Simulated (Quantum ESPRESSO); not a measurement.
# E(θ) between the sublattices of MnPd, part 2 of 2

Aim: the energy of MnPd as two sets of moments turn from parallel to opposed.

Quantum ESPRESSO 7.5; LDA; plane waves with GBRV 1.5 LDA potentials, no spin-orbit coupling.

So far, absolute magnetization (μB): step 2 (the collinear order that defines the sublattices) 8.11; step 3 (ferromagnetic, Kohn–Sham states 44, start moments [3.5, 3.5 …) 8.77.

### 4. Angle 0°, no penalty

The two sets tilt by half the angle to either side of z. A collinear state is stationary and needs no penalty.

Contents of pw.in:

```
&CONTROL
  calculation = 'scf'
  prefix = 'pwscf'
  outdir = './tmp'
  pseudo_dir = './pseudo'
  disk_io = 'nowf'
/
&SYSTEM
  ibrav = 0
  celldm(1) = 8
  nat = 4
  ntyp = 2
  ecutwfc = 34
  ecutrho = 238
  nbnd = 82
  occupations = 'smearing'
  smearing = 'fd'
  degauss = 0.00734986
  noncolin = .true.
  starting_magnetization(1) = 0.2527
  angle1(1) = 0
  angle2(1) = 0
  starting_magnetization(2) = 0
/
&ELECTRONS
  conv_thr = 4d-08
  electron_maxstep = 150
  mixing_beta = 0.3
/
ATOMIC_SPECIES
Mn     54.9380 mn_lda_v1.5.uspp.F.UPF
Pd    106.4200 pd_lda_v1.4.uspp.F.UPF
CELL_PARAMETERS alat
   0.7346605768162    0.0000000000000    0.0000000000000
   0.0000000000000    0.7346605768162    0.0000000000000
   0.0000000000000    0.0000000000000    1.4693211536325
ATOMIC_POSITIONS crystal
Mn      0.0000000000    0.0000000000    0.0000000000
Mn      0.0000000000    0.0000000000    0.5000000000
Pd      0.5000000000    0.5000000000    0.2500000000
Pd      0.5000000000    0.5000000000    0.7500000000
K_POINTS automatic
6 6 3 0 0 0
```

Run with:

```
OMP_NUM_THREADS=1 mpirun -n 4 pw.x -nk 4 -in pw.in > pw.out
```

What it wrote:

```text
[banner, memory and clock lines left out]
Program PWSCF v.7.5 starts

     Found identity + (  0.0000  0.0000 -0.5000) symmetry
     This is a supercell, fractional translations are disabled
     Message from routine setup:
     using ibrav=0 with symmetry is DISCOURAGED, use correct ibrav instead

     bravais-lattice index     =            0
     lattice parameter (alat)  =       8.0000  a.u.
     unit-cell volume          =     406.0319 (a.u.)^3
     number of atoms/cell      =            4
     number of atomic types    =            2
     number of electrons       =        62.00
     number of Kohn-Sham states=           82
     kinetic-energy cutoff     =      34.0000  Ry
     charge density cutoff     =     238.0000  Ry
     scf convergence threshold =      4.0E-08
     mixing beta               =       0.3000
     number of iterations used =            8  plain     mixing
     Exchange-correlation=  SLA  PZ   NOGX NOGC
                           (   1   1   0   0   0   0   0)
     Noncollinear calculation without spin-orbit

     [... lines left out ...]
     PseudoPot. # 1 for Mn read from file:
     mn_lda_v1.5.uspp.F.UPF
     Pseudo is Ultrasoft + core correction, Zval = 15.0

     PseudoPot. # 2 for Pd read from file:
     pd_lda_v1.4.uspp.F.UPF
     Pseudo is Ultrasoft + core correction, Zval = 16.0

     atomic species   valence    mass     pseudopotential
     Mn               15.00    54.93800     Mn( 1.00)
     Pd               16.00   106.42000     Pd( 1.00)

     16 Sym. Ops., with inversion, found

   Cartesian axes

     site n.     atom                  positions (alat units)
         1        Mn     tau(   1) = (   0.0000000   0.0000000   0.0000000  )
         2        Mn     tau(   2) = (   0.0000000   0.0000000   0.7346606  )
         3        Pd     tau(   3) = (   0.3673303   0.3673303   0.3673303  )
         4        Pd     tau(   4) = (   0.3673303   0.3673303   1.1019909  )

     number of k points=    20  Fermi-Dirac smearing, width (Ry)=  0.0073

     Dense  grid:    25113 G-vectors     FFT dimensions: (  30,  30,  60)

     Smooth grid:    10855 G-vectors     FFT dimensions: (  24,  24,  45)

     Check: negative core charge=   -0.000022
     Generating pointlists ...
     new r_m :   0.2624 (alat units)  2.0996 (a.u.) for type    1
     new r_m :   0.2624 (alat units)  2.0996 (a.u.) for type    2

     Initial potential from superposition of free atoms

     starting charge      59.9999, renormalised to      62.0000

     negative rho (up, down):  1.560E-01 0.000E+00

     atom number    1 relative position :    0.0000   0.0000   0.0000
     charge :    13.716414  (integrated on a sphere of radius 0.262)
     magnetization :          0.000000    0.000000    3.427039
     magnetization/charge:    0.000000    0.000000    0.249849
     polar coord.: r, theta, phi [deg] :     3.427039    0.000000  360.000000

     atom number    2 relative position :    0.0000   0.0000   0.7347
     charge :    13.716414  (integrated on a sphere of radius 0.262)
     magnetization :          0.000000    0.000000    3.427039
     magnetization/charge:    0.000000    0.000000    0.249849
     polar coord.: r, theta, phi [deg] :     3.427039    0.000000  360.000000

     atom number    3 relative position :    0.3673   0.3673   0.3673
     charge :    14.942914  (integrated on a sphere of radius 0.262)
     magnetization :          0.000000    0.000000    0.066521
     magnetization/charge:    0.000000    0.000000    0.004452
     polar coord.: r, theta, phi [deg] :     0.066521    0.000000  360.000000

     atom number    4 relative position :    0.3673   0.3673   1.1020
     charge :    14.942914  (integrated on a sphere of radius 0.262)
     magnetization :          0.000000    0.000000    0.066521
     magnetization/charge:    0.000000    0.000000    0.004452
     polar coord.: r, theta, phi [deg] :     0.066521    0.000000  360.000000

     Starting wfcs are  100 randomized atomic wfcs

     Self-consistent Calculation

     iteration #  1     ecut=    34.00 Ry     beta= 0.30
     Davidson diagonalization with overlap
     ethr =  1.00E-02,  avg # of iterations =  2.4

     negative rho (up, down):  1.541E-01 0.000E+00

     total energy              =    -817.95395435 Ry
     estimated scf accuracy    <       7.95582977 Ry

     total magnetization       =     0.00    -0.00     6.85 Bohr mag/cell
     absolute magnetization    =     6.86 Bohr mag/cell

     [... further iterations left out ...]

     iteration # 13     ecut=    34.00 Ry     beta= 0.30
     Davidson diagonalization with overlap
     ethr =  6.75E-11,  avg # of iterations =  2.0

     negative rho (up, down):  1.584E-01 0.000E+00

     atom number    1 relative position :    0.0000   0.0000   0.0000
     charge :    13.509052  (integrated on a sphere of radius 0.262)
     magnetization :          0.000000    0.000000    3.844337
     magnetization/charge:    0.000000    0.000000    0.284575
     polar coord.: r, theta, phi [deg] :     3.844337    0.000000  360.000000

     atom number    2 relative position :    0.0000   0.0000   0.7347
     charge :    13.509156  (integrated on a sphere of radius 0.262)
     magnetization :         -0.000000    0.000000    3.844335
     magnetization/charge:   -0.000000    0.000000    0.284573
     polar coord.: r, theta, phi [deg] :     3.844335    0.000000  360.000000

     atom number    3 relative position :    0.3673   0.3673   0.3673
     charge :    14.322614  (integrated on a sphere of radius 0.262)
     magnetization :          0.000000   -0.000000    0.345132
     magnetization/charge:    0.000000   -0.000000    0.024097
     polar coord.: r, theta, phi [deg] :     0.345132    0.000000  360.000000

     atom number    4 relative position :    0.3673   0.3673   1.1020
     charge :    14.322614  (integrated on a sphere of radius 0.262)
     magnetization :         -0.000000   -0.000000    0.345132
     magnetization/charge:   -0.000000   -0.000000    0.024097
     polar coord.: r, theta, phi [deg] :     0.345132    0.000000  360.000000

     End of self-consistent calculation

     [... lines left out ...]
     the Fermi energy is    16.1472 ev

!    total energy              =    -819.93706341 Ry
     estimated scf accuracy    <       0.00000003 Ry
     smearing contrib. (-TS)   =      -0.00697342 Ry
     internal energy E=F+TS    =    -819.93008999 Ry

     The total energy is F=E-TS. E is the sum of the following terms:
     one-electron contribution =    -297.11337181 Ry
     hartree contribution      =     187.43826110 Ry
     xc contribution           =    -114.85439277 Ry
     ewald contribution        =    -595.40058651 Ry

     total magnetization       =    -0.00    -0.00     8.68 Bohr mag/cell
     absolute magnetization    =     8.77 Bohr mag/cell

     convergence has been achieved in  13 iterations
```

Elapsed: 25 s, on 4 MPI ranks of Arm Neoverse V2, shared host; peak memory 0.44 GiB; 99 s of CPU time.

Spin moment in the atom's sphere by atom:

```
atom  x (μB)  y (μB)  z (μB)  size
 Mn1    0.00    0.00    3.84  3.84
 Mn2    0.00    0.00    3.84  3.84
 Pd3    0.00    0.00    0.35  0.35
 Pd4    0.00    0.00    0.35  0.35
```

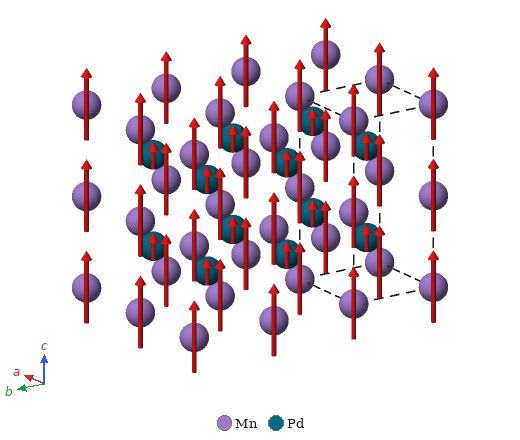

Spin moment in the atom's sphere as arrows, the longest 3.84 μB. Each arrow also spans its atom, so small moments look longer than they are. 2×3×1 cells are drawn. Some periodic images of atoms are drawn too.

Numbers from this step:

```
smearing term TS       : 0.09488 eV
magnetization          : 0, 0, 8.679 μB
absolute magnetization : 8.766 μB
final state            : ferromagnetic
```

### 5. Angle 45°, lambda 0.5 Ry

A penalty pulls the polar angle of each moment to the typed one; its size and its azimuth are free.

Changes to pw.in since step 4:

```diff
@@ -11,3 +11,3 @@
   nat = 4
-  ntyp = 2
+  ntyp = 3
   ecutwfc = 34
@@ -20,5 +20,12 @@
   starting_magnetization(1) = 0.2527
-  angle1(1) = 0
+  angle1(1) = 22.5
   angle2(1) = 0
-  starting_magnetization(2) = 0
+  starting_magnetization(2) = 0.2527
+  angle1(2) = 22.5
+  angle2(2) = 180
+  starting_magnetization(3) = 0.02
+  angle1(3) = 0
+  angle2(3) = 0
+  constrained_magnetization = 'atomic direction'
+  lambda = 0.5
 /
@@ -30,3 +37,4 @@
 ATOMIC_SPECIES
-Mn     54.9380 mn_lda_v1.5.uspp.F.UPF
+Mn1    54.9380 mn_lda_v1.5.uspp.F.UPF
+Mn2    54.9380 mn_lda_v1.5.uspp.F.UPF
 Pd    106.4200 pd_lda_v1.4.uspp.F.UPF
@@ -37,4 +45,4 @@
 ATOMIC_POSITIONS crystal
-Mn      0.0000000000    0.0000000000    0.0000000000
-Mn      0.0000000000    0.0000000000    0.5000000000
+Mn1     0.0000000000    0.0000000000    0.0000000000
+Mn2     0.0000000000    0.0000000000    0.5000000000
 Pd      0.5000000000    0.5000000000    0.2500000000
```

What it wrote:

```text
     [... lines left out ...]
Program PWSCF v.7.5 starts
     [... lines left out ...]
     number of atoms/cell      =            4
     [... lines left out ...]
     number of electrons       =        62.00
     number of Kohn-Sham states=           82
     kinetic-energy cutoff     =      34.0000  Ry
     charge density cutoff     =     238.0000  Ry
     scf convergence threshold =      4.0E-08
     [... lines left out ...]
     Noncollinear calculation without spin-orbit
     [... lines left out ...]
      4 Sym. Ops., with inversion, found
     [... lines left out ...]
     number of k points=    40  Fermi-Dirac smearing, width (Ry)=  0.0073
     [... lines left out ...]
     iteration # 14     ecut=    34.00 Ry     beta= 0.30
     [... lines left out ...]
     constraint energy (Ry) =      0.00001211
     atom number    1 relative position :    0.0000   0.0000   0.0000
     [... lines left out ...]
     magnetization :          1.499311   -0.000000    3.529500
     [... lines left out ...]
     atom number    2 relative position :    0.0000   0.0000   0.7347
     [... lines left out ...]
     magnetization :         -1.499309   -0.000000    3.529501
     [... lines left out ...]
     atom number    3 relative position :    0.3673   0.3673   0.3673
     [... lines left out ...]
     magnetization :          0.000001    0.000000    0.309302
     [... lines left out ...]
     atom number    4 relative position :    0.3673   0.3673   1.1020
     [... lines left out ...]
     magnetization :          0.000001   -0.000000    0.309302
     [... lines left out ...]
     the Fermi energy is    16.1502 ev
!    total energy              =    -819.93759991 Ry
     estimated scf accuracy    <       0.00000001 Ry
     smearing contrib. (-TS)   =      -0.00685146 Ry
     [... lines left out ...]
     total magnetization       =     0.00     0.00     7.95 Bohr mag/cell
     absolute magnetization    =     8.69 Bohr mag/cell
     [... lines left out ...]
     convergence has been achieved in  14 iterations
```

Elapsed: 53 s, on 4 MPI ranks; peak memory 0.52 GiB.

Spin moment in the atom's sphere by atom:

```
atom  x (μB)  y (μB)  z (μB)  size
 Mn1    1.50    0.00    3.53  3.83
 Mn2   -1.50    0.00    3.53  3.83
 Pd3    0.00    0.00    0.31  0.31
 Pd4    0.00    0.00    0.31  0.31
```

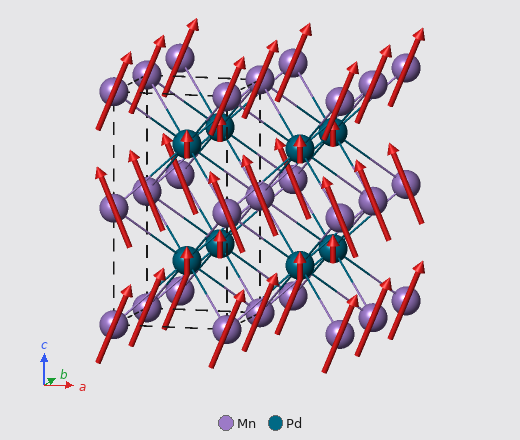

Spin moment in the atom's sphere as arrows, the longest 3.83 μB. Each arrow also spans its atom, so small moments look longer than they are. 2×2×1 cells are drawn. Some periodic images of atoms are drawn too.

Numbers from this step:

| Quantity | Value |
| --- | --- |
| smearing term TS | 0.09322 eV |
| magnetization | 0, 0, 7.949 μB |
| absolute magnetization | 8.689 μB |
| penalty energy | 0.1648 meV |
| final state | non-collinear |

### 6. Angle 90°, lambda 0.5 Ry

Changes to pw.in since step 5:

```diff
@@ -20,8 +20,8 @@
   starting_magnetization(1) = 0.2527
-  angle1(1) = 22.5
+  angle1(1) = 45
   angle2(1) = 0
   starting_magnetization(2) = 0.2527
-  angle1(2) = 22.5
+  angle1(2) = 45
   angle2(2) = 180
-  starting_magnetization(3) = 0.02
+  starting_magnetization(3) = 0.015
   angle1(3) = 0
```

What it wrote:

```text
     [... lines left out ...]
Program PWSCF v.7.5 starts
     [... lines left out ...]
     number of atoms/cell      =            4
     [... lines left out ...]
     number of electrons       =        62.00
     number of Kohn-Sham states=           82
     kinetic-energy cutoff     =      34.0000  Ry
     charge density cutoff     =     238.0000  Ry
     scf convergence threshold =      4.0E-08
     [... lines left out ...]
     Noncollinear calculation without spin-orbit
     [... lines left out ...]
      4 Sym. Ops., with inversion, found
     [... lines left out ...]
     number of k points=    40  Fermi-Dirac smearing, width (Ry)=  0.0073
     [... lines left out ...]
     iteration # 14     ecut=    34.00 Ry     beta= 0.30
     [... lines left out ...]
     constraint energy (Ry) =      0.00000462
     atom number    1 relative position :    0.0000   0.0000   0.0000
     [... lines left out ...]
     magnetization :          2.705447    0.000000    2.689078
     [... lines left out ...]
     atom number    2 relative position :    0.0000   0.0000   0.7347
     [... lines left out ...]
     magnetization :         -2.705445   -0.000000    2.689077
     [... lines left out ...]
     atom number    3 relative position :    0.3673   0.3673   0.3673
     [... lines left out ...]
     magnetization :          0.000001   -0.000000    0.218588
     [... lines left out ...]
     atom number    4 relative position :    0.3673   0.3673   1.1020
     [... lines left out ...]
     magnetization :          0.000001    0.000000    0.218588
     [... lines left out ...]
     the Fermi energy is    16.1550 ev
!    total energy              =    -819.93896953 Ry
     estimated scf accuracy    <          5.2E-09 Ry
     smearing contrib. (-TS)   =      -0.00649146 Ry
     [... lines left out ...]
     total magnetization       =     0.00    -0.00     6.01 Bohr mag/cell
     absolute magnetization    =     8.49 Bohr mag/cell
     [... lines left out ...]
     convergence has been achieved in  14 iterations
```

Elapsed: 54 s, on 4 MPI ranks; peak memory 0.52 GiB.

Read from the output:

```
smearing term TS       : 0.08832 eV
magnetization          : 0, 0, 6.012 μB
absolute magnetization : 8.494 μB
penalty energy         : 0.0629 meV
final state            : non-collinear
largest moment         : 3.815 μB
```

### 7. Angle 180°, no penalty

Changes to pw.in since step 6:

```diff
@@ -20,12 +20,8 @@
   starting_magnetization(1) = 0.2527
-  angle1(1) = 45
+  angle1(1) = 90
   angle2(1) = 0
   starting_magnetization(2) = 0.2527
-  angle1(2) = 45
+  angle1(2) = 90
   angle2(2) = 180
-  starting_magnetization(3) = 0.015
-  angle1(3) = 0
-  angle2(3) = 0
-  constrained_magnetization = 'atomic direction'
-  lambda = 0.5
+  starting_magnetization(3) = 0
 /
```

What it wrote:

```text
     [... lines left out ...]
Program PWSCF v.7.5 starts
     [... lines left out ...]
     number of atoms/cell      =            4
     [... lines left out ...]
     number of electrons       =        62.00
     number of Kohn-Sham states=           82
     kinetic-energy cutoff     =      34.0000  Ry
     charge density cutoff     =     238.0000  Ry
     scf convergence threshold =      4.0E-08
     [... lines left out ...]
     Noncollinear calculation without spin-orbit
     [... lines left out ...]
      8 Sym. Ops., with inversion, found
     [... lines left out ...]
     number of k points=    32  Fermi-Dirac smearing, width (Ry)=  0.0073
     [... lines left out ...]
     iteration # 13     ecut=    34.00 Ry     beta= 0.30
     [... lines left out ...]
     atom number    1 relative position :    0.0000   0.0000   0.0000
     [... lines left out ...]
     magnetization :          3.789437   -0.000000    0.000000
     [... lines left out ...]
     atom number    2 relative position :    0.0000   0.0000   0.7347
     [... lines left out ...]
     magnetization :         -3.789438   -0.000000   -0.000000
     [... lines left out ...]
     atom number    3 relative position :    0.3673   0.3673   0.3673
     [... lines left out ...]
     magnetization :         -0.000007    0.000000    0.000000
     [... lines left out ...]
     atom number    4 relative position :    0.3673   0.3673   1.1020
     [... lines left out ...]
     magnetization :         -0.000007   -0.000000   -0.000000
     [... lines left out ...]
     the Fermi energy is    16.1313 ev
!    total energy              =    -819.93965256 Ry
     estimated scf accuracy    <       0.00000001 Ry
     smearing contrib. (-TS)   =      -0.00835425 Ry
     [... lines left out ...]
     total magnetization       =    -0.00    -0.00    -0.00 Bohr mag/cell
     absolute magnetization    =     8.11 Bohr mag/cell
     convergence has been achieved in  13 iterations
```

The job ended after 40 s (4 MPI ranks; peak memory 0.5 GiB; 2.7 min of CPU time).

Read from the output:

| Quantity | Value |
| --- | --- |
| smearing term TS | 0.1137 eV |
| magnetization | 0, 0, 0 μB |
| absolute magnetization | 8.106 μB |
| final state | antiferromagnetic |
| largest moment | 3.789 μB |

### 8. E(θ)

Not every run of the table is shown above.

Canting:

```
lambda (Ry)  typed angle (degrees)  final angle (degrees)  energy less that at the first angle (meV a seeded atom)  penalty energy, not in the total (meV a cell)  largest site moment (μB)  CPU time (s)
          -                      0                      0                                                        0                                              0                     3.844         98.78
        0.5                     45                  46.03                                                    -3.65                                         0.1648                     3.835         210.5
        0.5                     90                  90.35                                                   -12.97                                        0.06286                     3.815           214
        0.5                    135                    135                                                   -17.32                                       0.001633                     3.795         213.2
          -                    180                    180                                                   -17.61                                              0                     3.789         160.4
```

Energy less that at the first angle against final angle between the sublattices:

```
final angle between the sublattices (degrees)  energy less that at the first angle (meV a seeded atom)
                                          0.0                                                        0
                                         46.0                                                    -3.65
                                         90.3                                                    -13.0
                                        135.0                                                    -17.3
                                        180.0                                                    -17.6
```

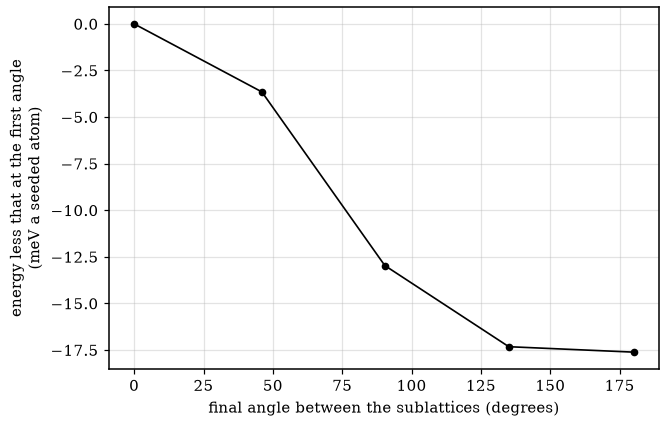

Energy less that at the first angle against final angle between the sublattices.

A fit to E = E0 − A cos θ − B cos² θ gives A = -9.14 meV and B = -3.95 meV a seeded atom.

### 9. Results

```
angle of lowest energy      : 180°
range of the energy         : 17.6 meV a seeded atom
range of the largest moment : 3.79 to 3.84 μB
bilinear coefficient A      : -9.14 meV
biquadratic coefficient B   : -3.95 meV
```

In words: The penalty holds the angles within 1.0° of the typed ones. A is negative, so opposed sublattices are favoured; B is 0.43 of it in size and favours perpendicular moments, a term beyond the Heisenberg model. The largest moment changes by 1.4 % over the angles. This holds for the two sublattices of this cell; other orders were not tried. Without spin–orbit coupling only the angle between the moments matters. The mesh is coarse, so differences of some ten meV can be noise where moments are itinerant. Energies are free energies at an electronic temperature of 1160 K, which lowers moments and differences where the moments are itinerant. The cutoff lies under the 40 Ry that these files are usually run at.

[Logs and program files are shortened in this print: banners, set-up blocks, solver, clock and traceback lines can be left out without a mark of their own.]

[Logs are printed without paths, hosts, clocks, repeated set-up lines and the standing remarks that a program may print on its own settings, such as how far it seeks lower states.]

[Hosts, paths, dates, database ids (printed as entryN), source tags and the programs' standing remarks are cut or masked in the printed files.]

[Where a cell is said to come from a database of computed structures, the database is the Materials Project.]
